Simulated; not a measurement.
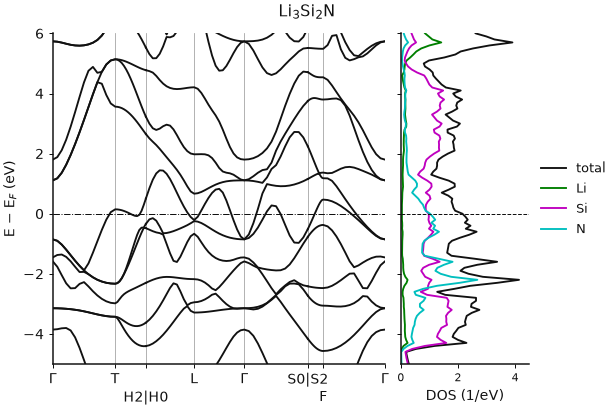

Band structure and density of states. Energies are counted from the Fermi level. The partial curves are projected on Löwdin-orthogonalised atomic shells.

Input of the run:

```
crystal:
  lattice:
    - [2.5285912907, 1.4598828623, 3.1982521517]
    - [-2.5285912907, 1.4598828623, 3.1982521517]
    - [0.0, -2.9197657247, 3.1982521517]
  atoms:
    - { symbol: Li, position: [0.5, 0.0, 0.0] }
    - { symbol: Li, position: [0.0, 0.5, 0.0] }
    - { symbol: Li, position: [0.0, 0.0, 0.5] }
    - { symbol: Si, position: [0.6231639301, 0.6231639301, 0.6231639301] }
    - { symbol: Si, position: [0.3768360699, 0.3768360699, 0.3768360699] }
    - { symbol: "N", position: [0.0, 0.0, 0.0] }
basis:
  ecutwfc: 420
kpoints:
  mp_grid: { grid: [12, 12, 12] }
  band_path:
    path:
      - [[0.0, 0.0, 0.0], [0.5, 0.5, 0.5], [0.69442786, 0.30557214, 0.5]]
      - [[0.5, -0.30557214, 0.30557214], [0.5, 0.0, 0.0], [0.0, 0.0, 0.0], [0.40278607, -0.40278607, 0.0]]
      - [[0.59721393, 0.0, 0.40278607], [0.5, 0.0, 0.5], [0.0, 0.0, 0.0]]
    npoints: 14
hamiltonian:
  xc: pbe
scf:
  occupations: { method: gaussian, width: 0.1 }
  n_extra_bands: 15
output:
  forces: true
  stress: true
  eigenvalues: true
  populations: true
  dos: { projected: true, de: 0.02, nscf_kmesh: { grid: [15, 15, 15] } }
  bader: true
  write_density: true
  write_potential: true
  elf: true
  volumetric_format: npy
```

Run as:
```bash
dft run input.yaml --threads 1 --pin off --max-ram 2560MiB --backend cpu --events-out ev --progress --plain --runs-dir out
```

Does this material conduct, going by its bands?

Answer. A metal: 2 bands cross the Fermi level along this path.

On which lines of the path do bands cross the Fermi level?

Answer. Bands cross the Fermi level on every line of the path.

The structure is an invented one, so it need not be a known or stable phase.

Cost: the PBE single point behind this (6 atoms in its input) took 42 s on one thread of AMD EPYC 9R45 (Zen 5), with a peak memory of 0.7 GiB. The host was shared with other jobs. The program was a development build.
